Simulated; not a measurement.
# The vacancy V_O in SrO (Fm-3m) at charge −1

One charge state (−1) of a vacancy in SrO (Fm-3m), run in a cell of 54 host atoms with 1 O taken out.

Calculated with an electronic-structure code; plane-wave PAW DFT, r2SCAN; relaxation and single points of a defect supercell at fixed charge in a uniform background.

## 1. The starting structure

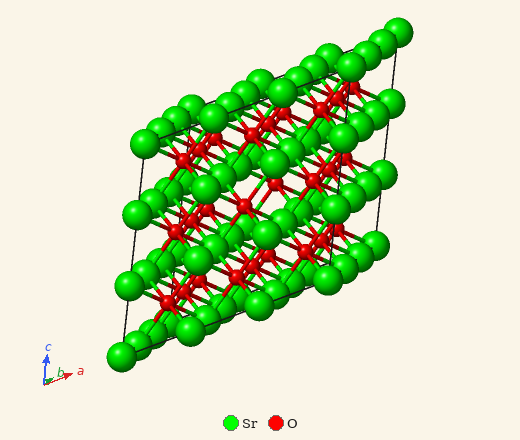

Start, viewed slightly off an axis; strontium green, oxygen red. Bonds to atoms that aren't drawn are left out. Some periodic images of atoms are drawn too.

The cell holds 53 atoms: 27 Sr and 26 O. Cell: a = 10.947 Å, b = 10.947 Å, c = 10.947 Å, α = 60.0°, β = 60.0°, γ = 60.0°. It derives from SrO (space group Fm-3m). Nearest the centre at fractional (0.667, 0.667, 0.333): Sr27 at 2.58 Å, Sr31 at 2.58 Å, Sr43 at 2.58 Å, Sr33 at 2.58 Å, Sr45 at 2.58 Å, Sr49 at 2.58 Å, O46 at 3.65 Å, O48 at 3.65 Å. The cell carries charge −1.

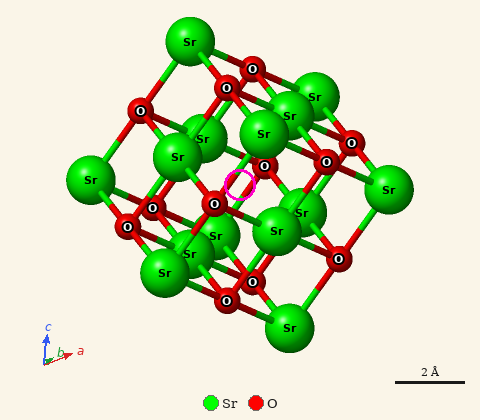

The atoms within 5 Å of the centre. A ring marks the centre wherever it is empty.

Known beforehand: the electronic dielectric constant, 3.86, and the static one, 21.43, computed on the host (DFPT, PBEsol, on the r2SCAN cell), and a cell off the functional's own equilibrium shifts the ionic part.

The cell's shortest repeat is 10.9 Å.

The run is spin-polarised, with the moment locked to 1 μB.

## 2. Relaxation, r2SCAN

Each atom starts 0.05 Å or so off its site in a random direction: a symmetric start keeps its symmetry, and would miss off-centre moves and Jahn–Teller distortions. Forces are taken at one point at (¼, ¼, ¼). The cell holds 1 electron more than the neutral one, with a uniform background that keeps it neutral on the whole. The electron count is odd, so at least one spin is unpaired; this run locks the moment at 1 μB.

File qm1_M1.relax/input.yaml:

```yaml
crystal:
  lattice:
    - [0.0, 7.74040792, 7.74040792]
    - [7.74040792, 0.0, 7.74040792]
    - [7.74040792, 7.74040792, 0.0]
  atoms:
    - { symbol: Sr, position: [0.16666667, 0.16666667, 0.16666667] }
    - { symbol: O, position: [0.0, 0.0, 0.0] }
    - { symbol: Sr, position: [0.16666667, 0.16666667, 0.5] }
    - { symbol: O, position: [0.0, 0.0, 0.33333333] }
    - { symbol: Sr, position: [0.16666667, 0.16666667, 0.83333333] }
    - { symbol: O, position: [0.0, 0.0, 0.66666667] }
    - { symbol: Sr, position: [0.16666667, 0.5, 0.16666667] }
    - { symbol: O, position: [0.0, 0.33333333, 0.0] }
    - { symbol: Sr, position: [0.16666667, 0.5, 0.5] }
    - { symbol: O, position: [0.0, 0.33333333, 0.33333333] }
    - { symbol: Sr, position: [0.16666667, 0.5, 0.83333333] }
    - { symbol: O, position: [0.0, 0.33333333, 0.66666667] }
    - { symbol: Sr, position: [0.16666667, 0.83333333, 0.16666667] }
    - { symbol: O, position: [0.0, 0.66666667, 0.0] }
    - { symbol: Sr, position: [0.16666667, 0.83333333, 0.5] }
    - { symbol: O, position: [0.0, 0.66666667, 0.33333333] }
    - { symbol: Sr, position: [0.16666667, 0.83333333, 0.83333333] }
    - { symbol: O, position: [0.0, 0.66666667, 0.66666667] }
    - { symbol: Sr, position: [0.5, 0.16666667, 0.16666667] }
    - { symbol: O, position: [0.33333333, 0.0, 0.0] }
    - { symbol: Sr, position: [0.5, 0.16666667, 0.5] }
    - { symbol: O, position: [0.33333333, 0.0, 0.33333333] }
    - { symbol: Sr, position: [0.5, 0.16666667, 0.83333333] }
    - { symbol: O, position: [0.33333333, 0.0, 0.66666667] }
    - { symbol: Sr, position: [0.5, 0.5, 0.16666667] }
    - { symbol: O, position: [0.33333333, 0.33333333, 0.0] }
    - { symbol: Sr, position: [0.5, 0.5, 0.5] }
    - { symbol: O, position: [0.33333333, 0.33333333, 0.33333333] }
    - { symbol: Sr, position: [0.5, 0.5, 0.83333333] }
    - { symbol: O, position: [0.33333333, 0.33333333, 0.66666667] }
    - { symbol: Sr, position: [0.5, 0.83333333, 0.16666667] }
    - { symbol: O, position: [0.33333333, 0.66666667, 0.0] }
    - { symbol: Sr, position: [0.5, 0.83333333, 0.5] }
    - { symbol: O, position: [0.33333333, 0.66666667, 0.33333333] }
    - { symbol: Sr, position: [0.5, 0.83333333, 0.83333333] }
    - { symbol: O, position: [0.33333333, 0.66666667, 0.66666667] }
    - { symbol: Sr, position: [0.83333333, 0.16666667, 0.16666667] }
    - { symbol: O, position: [0.66666667, 0.0, 0.0] }
    - { symbol: Sr, position: [0.83333333, 0.16666667, 0.5] }
    - { symbol: O, position: [0.66666667, 0.0, 0.33333333] }
    - { symbol: Sr, position: [0.83333333, 0.16666667, 0.83333333] }
    - { symbol: O, position: [0.66666667, 0.0, 0.66666667] }
    - { symbol: Sr, position: [0.83333333, 0.5, 0.16666667] }
    - { symbol: O, position: [0.66666667, 0.33333333, 0.0] }
    - { symbol: Sr, position: [0.83333333, 0.5, 0.5] }
    - { symbol: O, position: [0.66666667, 0.33333333, 0.33333333] }
    - { symbol: Sr, position: [0.83333333, 0.5, 0.83333333] }
    - { symbol: O, position: [0.66666667, 0.33333333, 0.66666667] }
    - { symbol: Sr, position: [0.83333333, 0.83333333, 0.16666667] }
    - { symbol: O, position: [0.66666667, 0.66666667, 0.0] }
    - { symbol: Sr, position: [0.83333333, 0.83333333, 0.5] }
    - { symbol: Sr, position: [0.83333333, 0.83333333, 0.83333333] }
    - { symbol: O, position: [0.66666667, 0.66666667, 0.66666667] }
  host:
    repeats: [3, 3, 3]
    atoms:
      - { symbol: Sr, position: [0.5, 0.5, 0.5] }
      - { symbol: O, position: [0.0, 0.0, 0.0] }
total_charge: -1
basis:
  ecutwfc: 500
  xc_grid: 2
hamiltonian:
  xc: r2scan
  pseudopotentials: { kind: paw, paw: { folder: soft_1 } }
kpoints:
  mp_grid: { grid: [1, 1, 1], shift: [0.25, 0.25, 0.25] }
magnetization:
  spin_polarized: true
  initial_magnetization: 1
  spin_locking: { lock_magnetization: hard }
scf:
  occupations: { method: fixed }
  max_iter: 60
output:
  forces: true
  charged_corrections:
    epsilon: 3.86
    static_epsilon: 21.43
    defect_position: [0.666667, 0.666667, 0.333333]
relax:
  f_tol: 0.02
  max_steps: 80
  random_displacement: { amplitude: 0.05, seed: 172 }
checkpoint:
  write: "../qm1_M1.relax.run"
  compress: false
  write_wavefunctions: true
  write_every: 100000
```

Run with:

```bash
> dft run input.yaml --threads 8 --pin off --max-ram 15073MiB --backend cpu --events-out ev --progress --plain --runs-dir out
```

Numbers of over 12 decimals in the logs are rounded to 6 here.

Log:

```text
[... repeated set-up lines and file paths are left out, and long positions are rounded to six places ...]
Warning: This run holds its total moment fixed (magnetization.spin_locking.lock_magnetization: hard) and mixes its density by anderson or broyden (scf.mixing.algorithm, typed or taken by auto). [...]
Engine: dft, x86_64-unknown-linux-gnu
Pseudopotentials: kind: paw
Pseudopotential: Sr, paw, valence charge 10, recommended cutoff 500 eV (meta_gga), soft_1/Sr.paw
Pseudopotential: O, paw, valence charge 6, recommended cutoff 500 eV (meta_gga), soft_1/O.paw
Functional definition: r2SCAN
  parameter k0 = 0.174
  parameter k1 = 0.065
  parameter a1 = 4.9479
  exchange = r2scan_x(k0 = k0, k1 = k1, a1 = a1)
  correlation = r2scan_c
Crystal: 53 atoms, lattice volume = 927.516 Å³
Basis set: ecut = 500 eV, 23505 PW (Γ), exchange–correlation on 160×160×160 points (8 copies of the dense FFT grid, shifted against one another)
Bands: 267, of which v1, the nominal top of the filled ones, is band 214 counted from 1 (213 counted from 0)
Symmetry: 1 space group operations
k-points: 1
Non-local potential: Sr, projectors of the file, l = 0: 3, l = 1: 2, l = 2: 2
Non-local potential: O, projectors of the file, l = 0: 2, l = 1: 2, l = 2: 1
PAW form: soft (Blöchl's): semilocal exchange-correlation on the pseudo side does not see the compensation charge
PAW frozen core: Sr, regenerated for the run's functional (the file was generated under x = pbe(κ = 0.804, μ = 0.219515), c = pbe(β = 0.066725))
PAW frozen core: O, regenerated for the run's functional (the file was generated under x = pbe(κ = 0.804, μ = 0.219515), c = pbe(β = 0.066725))
PAW one-centre angular grid: Sr, 302 points (default); XC on 160 Gauss nodes
PAW one-centre angular grid: O, 302 points (default); XC on 160 Gauss nodes
Initial density: superposition of atomic densities (chi_scale 0.1, normalization cell, long waves kept (reshape's long-wave potential 0.33 eV rms))
Starting moments: Σ|m| = 1 μB on 53 of 53 sites
Initial wavefunctions: pseudopotential atomic-orbital guess
Functional: x = r2scan, c = r2scan; τ floored in thin density (d = 2e-4 eV/Å³)
SCF iter   1: F=—  HF=-110849.321217 eV  |F-HF|=—  |Δ(HF+E_count)|=         —  Δρ=4.15e-2 (↑4.15e-2 ↓4.07e-2)  dr2=5.77e1  dr2_τ=4.87e-1  dr2_m=1.83e-2  M=1.000 μB ∫|m|=1.013 μB  β_m=1.20  ethr=3.10e-3  ⟨swp⟩=11.5  Hψ=2527  notcnv=0  defer=106
preconditioner: auto → Resta (q_TF=auto, 2.397 Å⁻¹)  ε∞=3.2  [insulator: Δε(μ)=0.067 eV  Ē_g=15.900 eV  n_scr=180 (ndim 8)  ℏωp=23.5 eV  f_vac=0.000  ε∞_Penn≈3.2]
spin=Collinear: Resta preconditioning applied to the charge; magnetization (m = ρ↑ − ρ↓) channel mixes plain (no charge-response kernel on spin).
SCF iter   2: F=—  HF=-110843.939607 eV  |F-HF|=—  |Δ(HF+E_count)|=    5.38e0  Δρ=1.53e-2 (↑1.53e-2 ↓1.53e-2)  dr2=1.07e1  dr2_τ=2.11e-1  dr2_m=1.77e-3  M=1.000 μB ∫|m|=1.124 μB  β_m=1.20  ethr=3.10e-3  ⟨swp⟩=5.5  Hψ=1272  notcnv=0  defer=105  κ⁻¹=1.0e0(r=1)
SCF iter   3: F=—  HF=-110844.218207 eV  |F-HF|=—  |Δ(HF+E_count)|=   2.79e-1  Δρ=9.67e-3 (↑9.67e-3 ↓9.62e-3)  dr2=4.47e0  dr2_τ=3.32e-2  dr2_m=1.71e-3  M=1.000 μB ∫|m|=1.148 μB  β_m=1.20  ethr=2.50e-3  ⟨swp⟩=5.0  Hψ=624  notcnv=0  defer=107  κ⁻¹=3.3e-2(r=2)
SCF iter   4: F=—  HF=-110845.593730 eV  |F-HF|=—  |Δ(HF+E_count)|=    1.38e0  Δρ=4.07e-3 (↑4.02e-3 ↓4.07e-3)  dr2=7.65e-1  dr2_τ=4.97e-3  dr2_m=9.04e-4  M=1.000 μB ∫|m|=1.210 μB  β_m=1.20  ethr=1.05e-3  ⟨swp⟩=6.5  Hψ=1651  notcnv=0  defer=102  κ⁻¹=6.7e-3(r=3)
SCF iter   5: F=—  HF=-110845.717539 eV  |F-HF|=—  |Δ(HF+E_count)|=   1.24e-1  Δρ=2.14e-3 (↑2.13e-3 ↓2.14e-3)  dr2=1.72e-1  dr2_τ=1.76e-3  dr2_m=4.45e-4  M=1.000 μB ∫|m|=1.198 μB  β_m=1.20  ethr=1.79e-4  ⟨swp⟩=4.5  Hψ=740  notcnv=0  defer=102  κ⁻¹=1.5e-3(r=4)
SCF iter   6: F=—  HF=-110845.757059 eV  |F-HF|=—  |Δ(HF+E_count)|=   3.95e-2  Δρ=1.02e-3 (↑1.02e-3 ↓8.64e-4)  dr2=2.97e-2  dr2_τ=3.46e-4  dr2_m=6.38e-4  M=1.000 μB ∫|m|=1.191 μB  β_m=1.20  ethr=4.03e-5  ⟨swp⟩=5.0  Hψ=914  notcnv=0  defer=103  κ⁻¹=2.3e-4(r=5)
SCF iter   7: F=—  HF=-110845.769167 eV  |F-HF|=—  |Δ(HF+E_count)|=   1.21e-2  Δρ=7.38e-4 (↑7.38e-4 ↓5.50e-4)  dr2=2.10e-2  dr2_τ=1.04e-4  dr2_m=2.68e-4  M=1.000 μB ∫|m|=1.185 μB  β_m=1.20  ethr=6.97e-6  ⟨swp⟩=4.5  Hψ=783  notcnv=0  defer=103  κ⁻¹=7.6e-5(r=6)
SCF iter   8: F=—  HF=-110845.773922 eV  |F-HF|=—  |Δ(HF+E_count)|=   4.76e-3  Δρ=6.00e-4 (↑6.00e-4 ↓4.63e-4)  dr2=1.62e-2  dr2_τ=5.74e-5  dr2_m=1.23e-4  M=1.000 μB ∫|m|=1.179 μB  β_m=1.20  ethr=4.91e-6  ⟨swp⟩=4.0  Hψ=695  notcnv=0  defer=103  κ⁻¹=2.2e-5(r=7)
SCF iter   9: F=—  HF=-110845.776017 eV  |F-HF|=—  |Δ(HF+E_count)|=   2.09e-3  Δρ=3.96e-4 (↑3.96e-4 ↓3.10e-4)  dr2=6.98e-3  dr2_τ=2.74e-5  dr2_m=4.43e-5  M=1.000 μB ∫|m|=1.176 μB  β_m=1.20  ethr=3.80e-6  ⟨swp⟩=4.0  Hψ=779  notcnv=0  defer=103  κ⁻¹=9.4e-6(r=8)
SCF iter  10: F=—  HF=-110845.778506 eV  |F-HF|=—  |Δ(HF+E_count)|=   2.49e-3  Δρ=1.77e-4 (↑1.77e-4 ↓1.63e-4)  dr2=1.25e-3  dr2_τ=8.78e-6  dr2_m=1.60e-5  M=1.000 μB ∫|m|=1.180 μB  β_m=1.20  ethr=1.64e-6  ⟨swp⟩=3.5  Hψ=917  notcnv=0  defer=103  κ⁻¹=3.9e-5(r=8)
SCF iter  11: F=—  HF=-110845.778840 eV  |F-HF|=—  |Δ(HF+E_count)|=   3.34e-4  Δρ=9.17e-5 (↑9.01e-5 ↓9.17e-5)  dr2=3.71e-4  dr2_τ=2.51e-6  dr2_m=7.53e-6  M=1.000 μB ∫|m|=1.182 μB  β_m=1.20  ethr=2.94e-7  ⟨swp⟩=2.5  Hψ=876  notcnv=0  defer=103  κ⁻¹=4.1e-5(r=8)
SCF iter  12: F=—  HF=-110845.778914 eV  |F-HF|=—  |Δ(HF+E_count)|=   7.40e-5  Δρ=4.28e-5 (↑3.62e-5 ↓4.28e-5)  dr2=5.93e-5  dr2_τ=4.83e-7  dr2_m=1.99e-6  M=1.000 μB ∫|m|=1.182 μB  β_m=1.20  ethr=8.69e-8  ⟨swp⟩=4.0  Hψ=772  notcnv=0  defer=103  κ⁻¹=1.5e-4(r=8)
SCF iter  13: F=—  HF=-110845.778912 eV  |F-HF|=—  |Δ(HF+E_count)|=   1.96e-6  Δρ=2.11e-5 (↑2.11e-5 ↓1.99e-5)  dr2=1.52e-5  dr2_τ=1.34e-7  dr2_m=3.41e-7  M=1.000 μB ∫|m|=1.182 μB  β_m=1.20  ethr=1.39e-8  ⟨swp⟩=4.0  Hψ=795  notcnv=0  defer=103  κ⁻¹=8.0e-5(r=8)
SCF iter  14: F=—  HF=-110845.778916 eV  |F-HF|=—  |Δ(HF+E_count)|=   3.70e-6  Δρ=1.39e-5 (↑1.39e-5 ↓1.12e-5)  dr2=5.39e-6  dr2_τ=5.00e-8  dr2_m=3.44e-7  M=1.000 μB ∫|m|=1.182 μB  β_m=1.20  ethr=2.34e-9  ⟨swp⟩=7.0  Hψ=1485  notcnv=0  κ⁻¹=3.7e-4(r=8)
SCF iter  15: F=—  HF=-110845.778917 eV  |F-HF|=—  |Δ(HF+E_count)|=   1.19e-6  Δρ=8.09e-6 (↑8.09e-6 ↓5.12e-6)  dr2=1.63e-6  dr2_τ=1.43e-8  dr2_m=1.05e-7  M=1.000 μB ∫|m|=1.182 μB  β_m=1.20  ethr=1.26e-9  ⟨swp⟩=6.0  Hψ=1405  notcnv=0  κ⁻¹=7.8e-5(r=8)
SCF iter  16: F=—  HF=-110845.778918 eV  |F-HF|=—  |Δ(HF+E_count)|=   1.14e-6  Δρ=6.07e-6 (↑6.07e-6 ↓3.62e-6)  dr2=9.60e-7  dr2_τ=6.83e-9  dr2_m=4.63e-8  M=1.000 μB ∫|m|=1.182 μB  β_m=1.20  ethr=3.83e-10  ⟨swp⟩=4.5  Hψ=1347  notcnv=0  κ⁻¹=1.7e-5(r=8)
[...]
SCF iter   6: F=—  HF=-110846.346185 eV  |F-HF|=—  |Δ(HF+E_count)|=   1.72e-3  Δρ=1.14e-5 (↑1.14e-5 ↓9.75e-6)  dr2=4.74e-6  dr2_τ=4.21e-8  dr2_m=7.55e-8  M=1.000 μB ∫|m|=1.173 μB  β_m=1.20  ethr=7.68e-9  ⟨swp⟩=2.0  Hψ=740  notcnv=0  defer=96  κ⁻¹=5.6e-5(r=5)
SCF iter   7: F=—  HF=-110846.346186 eV  |F-HF|=—  |Δ(HF+E_count)|=   1.72e-6  Δρ=6.25e-6 (↑6.25e-6 ↓5.91e-6)  dr2=1.16e-6  dr2_τ=1.24e-8  dr2_m=5.54e-8  M=1.000 μB ∫|m|=1.173 μB  β_m=1.20  ethr=1.11e-9  ⟨swp⟩=3.5  Hψ=756  notcnv=0  defer=96  κ⁻¹=3.1e-5(r=6)
SCF iter   8: F=—  HF=-110846.346187 eV  |F-HF|=—  |Δ(HF+E_count)|=   5.77e-7  Δρ=4.26e-6 (↑4.18e-6 ↓4.26e-6)  dr2=4.52e-7  dr2_τ=7.34e-9  dr2_m=5.54e-9  M=1.000 μB ∫|m|=1.173 μB  β_m=1.20  ethr=2.73e-10  ⟨swp⟩=3.0  Hψ=839  notcnv=0  defer=96  κ⁻¹=5.4e-6(r=7)
SCF iter   9: F=—  HF=-110846.346187 eV  |F-HF|=—  |Δ(HF+E_count)|=   1.40e-7  Δρ=2.70e-6 (↑2.70e-6 ↓2.34e-6)  dr2=1.50e-7  dr2_τ=2.44e-9  dr2_m=5.42e-9  M=1.000 μB ∫|m|=1.173 μB  β_m=1.20  ethr=1.06e-10  ⟨swp⟩=2.0  Hψ=678  notcnv=0  defer=96  κ⁻¹=2.9e-6(r=8)
SCF iter  10: F=—  HF=-110846.346187 eV  |F-HF|=—  |Δ(HF+E_count)|=   1.97e-8  Δρ=1.04e-6 (↑1.04e-6 ↓9.60e-7)  dr2=3.25e-8  dr2_τ=3.58e-10  dr2_m=8.07e-10  M=1.000 μB ∫|m|=1.173 μB  β_m=1.20  ethr=2.34e-11  ⟨swp⟩=4.5  Hψ=1401  notcnv=0  κ⁻¹=1.2e-5(r=8)
SCF iter  11: F=-110846.346187 eV  HF=-110846.346187 eV  |F-HF|=5.09e-10  |Δ(HF+E_count)|=   1.35e-8  Δρ=4.77e-7 (↑4.77e-7 ↓4.15e-7)  dr2=7.34e-9  dr2_τ=8.56e-11  dr2_m=2.68e-10  M=1.000 μB ∫|m|=1.173 μB  ethr=7.60e-12  ⟨swp⟩=3.5  Hψ=1345  notcnv=0
SCF 5 converged in 11 iterations: F = -110846.346187 eV  dr2 = 7.34e-9
relax step   5: F+E_penalty+E_count = -110846.34618720 eV  Δ(F+E_penalty+E_count) = -4.377e-3 eV  max|allowed force component| = 1.416e-2 eV/Å  Δτ_max = 0.0114 Å  (11 SCF iters, accepted)
NSCF: frozen V_eff on 1 k-points
the band table was solved once a step of the walk had ended and its energy, with any forces and stress, was formed, with the checks that follow a solve (2827 applications of the Hamiltonian). They found nothing against the state; [...]
iter 1 solved again at ethr=1.74e-12 eV; its pass at ethr=3.10e-3 eV (dr2=7.44e-9 eV) is discarded
SCF iter   1: F=—  HF=-110846.346187 eV  |F-HF|=—  |Δ(HF+E_count)|=         —  Δρ=4.78e-7 (↑4.78e-7 ↓4.16e-7)  dr2=7.33e-9  dr2_τ=8.54e-11  dr2_m=2.69e-10  M=1.000 μB ∫|m|=1.173 μB  β_m=1.20  ethr=1.74e-12  ⟨swp⟩=2.0  Hψ=1851  notcnv=0
SCF iter   2: F=-110846.346187 eV  HF=-110846.346187 eV  |F-HF|=5.97e-10  |Δ(HF+E_count)|=  4.80e-10  Δρ=3.59e-7 (↑3.59e-7 ↓3.13e-7)  dr2=5.12e-9  dr2_τ=3.76e-11  dr2_m=3.90e-11  M=1.000 μB ∫|m|=1.173 μB  ethr=1.72e-12  ⟨swp⟩=3.0  Hψ=972  notcnv=0
SCF 6 converged in 2 iterations: F = -110846.346187 eV  dr2 = 5.12e-9
NSCF: frozen V_eff on 1 k-points
the band table was solved once a step of the walk had ended and its energy, with any forces and stress, was formed, with the checks that follow a solve (1913 applications of the Hamiltonian). They found nothing against the state; [...]
SCF converged after 2 iterations
Stability not checked: this state was not tested for a lower state beside it, because the mixer in use, unlike msr1, does not test its closes by its own steps (another_mixer; see scf.mixing.algorithm and scf.lower_state_search)
Magnetization: 1.0000 μB (214.0000 up, 213.0000 down)
Absolute magnetization: 1.1664 μB (∫|ρ↑−ρ↓|, with the PAW one-centre terms)
Spin contamination: 0.0007 ħ² per cell (⟨S²⟩ above its minimum at these occupations)
Per-site moments (μB) at R_I (Å): [(0.010179, 1.058497), (-0.00133211, 1.036287), (0.010048, 1.059033), [... 50 left out ...]
Free energy (F): -110846.346187 eV
Harris-Foulkes:  -110846.346187 eV  (|F-HF|=5.97e-10)
Internal energy: -110846.346187 eV  (E = F + TS)
E sigma→0 (E₀):  -110846.346187 eV
Fermi energy:    11.610693 (↑ 11.610693, ↓ 10.516143) eV
--- Per-component energies (eV) ---
  E_band       = -1955.292426
  E_kinetic    = 10799.996071
  E_local      = -24133.170360  (includes V_loc(G=0)·N_el)
  E_nonlocal   = 7625.387033
  E_hartree    = 6510.321676
  E_xc         = -6364.632920
  E_vxc        = -7354.404936  (∫ρ·V_xc dr)
  E_paw        = -77496.668933  (= ΣΔE_a)
  E_vpaw       = -2333.908825  (= ΣTr[D̂ρ^β])
  E_aug_tail   = 0.007287  (compensation charges beyond the density's cutoff)
  E_vtau       = 420.158027  (kinetic-family band-sum trace: ∫τ·v_τ [+ j·A + Jᵃ·Aᵃ] dr)
  E_ewald      = -27782.812594
  E_core_change = -4.773447  (= ΣΔE_core)
  E_smearing   = -0.000000  (= −TS)
  E_closure    = -0.000000  (closes the sum)
  E_deformation_potential = -18.475158  (in the stress; not in F)
  Σ components = -110846.346187   (vs F -110846.346187, Δ=0.00e0)
--- Forces (eV/Å), atoms counted from 1 ---
  atom   1  Sr     0.00467855    -0.00041864    -0.00188650
  atom   2  O      0.00249949     0.00662593    -0.00312414
  [... 24 atoms left out ...]
  atom  27  Sr     0.00675251     0.00293074    -0.00462649
  [... 3 atoms left out ...]
  atom  31  Sr    -0.00604624     0.00209948     0.00699591
  [... 1 atom left out ...]
  atom  33  Sr    -0.00432481    -0.00077434    -0.00810943
  [... 2 atoms left out ...]
  atom  36  O      0.00723925    -0.00739428    -0.00158626
  [... 3 atoms left out ...]
  atom  40  O      0.00654761     0.00057564     0.00842523
  [... 2 atoms left out ...]
  atom  43  Sr    -0.00239557    -0.00167082     0.00690214
  [... 1 atom left out ...]
  atom  45  Sr    -0.00342606     0.00530580    -0.01314852
  [... 2 atoms left out ...]
  atom  48  O     -0.00027164     0.00370618     0.00140243
  atom  49  Sr    -0.00905794    -0.01103050    -0.00780807
  [... 3 atoms left out ...]
  atom  53  O      0.00826641     0.00210434     0.00860639
  max |Σ_I F_I| component: 1.72e-3 eV/Å
--- Charged-cell corrections in eV (Makov–Payne, q = -1.000 e, ε = 21.430) ---
  F (periodic)     = -110846.346187  (uncorrected; the corrections below are reported, never added to it)
  E_corr1          = +0.099502  (monopole, q²α_M/2εL)
  F Makov-Payne    = -110846.246685  (F + E_corr1; no measured alignment; for a localised charge, not one spread in a band: unchecked)
  no potential alignment in this run, which stands beside a crystal: run the host's input off dft write-host-input, and read the two finished runs by dft place-levels (neither reads a slab, a wire or a sheet, whose cell leaves a vacuum)
--- Band table (eV) ---
  k-point 0 ↑: bands = ["-25.9485", "-25.8965", "-25.8848", "-25.8741", [... 259 left out ...] "15.3851", "15.3965", "15.4049", "15.5894"]
  k-point 0 ↓: bands = ["-25.9374", "-25.8856", "-25.8737", "-25.8639", [... 259 left out ...] "15.4137", "15.4287", "15.4338", "15.6164"]
--- Relaxed structure (5 steps of the walk, 4 accepted, 0 SCFs on fresh bases) ---
  F+E_penalty+E_count = -110846.34618720 eV   max|allowed force component| = 1.416e-2 eV/Å
  atoms:
    - { symbol: Sr, position: [0.166749, 0.165762, 0.167494] }
    - { symbol: O, position: [7.077033840285338e-5, 1.0512124629653423e-5, -0.000266] }
    [... 24 atoms left out ...]
    - { symbol: Sr, position: [0.495380, 0.494394, 0.504891] }
    [... 3 atoms left out ...]
    - { symbol: Sr, position: [0.494240, 0.838337, 0.161776] }
    [... 1 atom left out ...]
    - { symbol: Sr, position: [0.495310, 0.837765, 0.505246] }
    [... 2 atoms left out ...]
    - { symbol: O, position: [0.332969, 0.665769, 0.667759] }
    [... 3 atoms left out ...]
    - { symbol: O, position: [0.666827, -0.000602, 0.334385] }
    [... 2 atoms left out ...]
    - { symbol: Sr, position: [0.837610, 0.494143, 0.162845] }
    [... 1 atom left out ...]
    - { symbol: Sr, position: [0.838807, 0.494105, 0.505712] }
    [... 2 atoms left out ...]
    - { symbol: O, position: [0.665817, 0.331591, 0.669000] }
    - { symbol: Sr, position: [0.837656, 0.837869, 0.162848] }
    [... 3 atoms left out ...]
    - { symbol: O, position: [0.666411, 0.666295, 0.668208] }
```

Wall time 2.3 min (8 threads of Intel Xeon Platinum 8375C at 2.90GHz (Ice Lake), shared host); peak memory 3.9 GiB; 17 min of CPU time.

(Part 1 of 2 ends here.)

[Logs are printed without paths, hosts, clocks, repeated set-up lines and the standing remarks that a program may print on its own settings, such as how far it seeks lower states.]

[Hosts, paths, dates, database ids (printed as entryN), source tags and the programs' standing remarks are cut or masked in the printed files.]

[A defect's name tells the site on which it was built; relaxed atoms can leave that site.]

[For some hosts the program warned that the k-mesh of the response run may be too coarse for force constants and the static dielectric constant; such warnings are not shown here.]
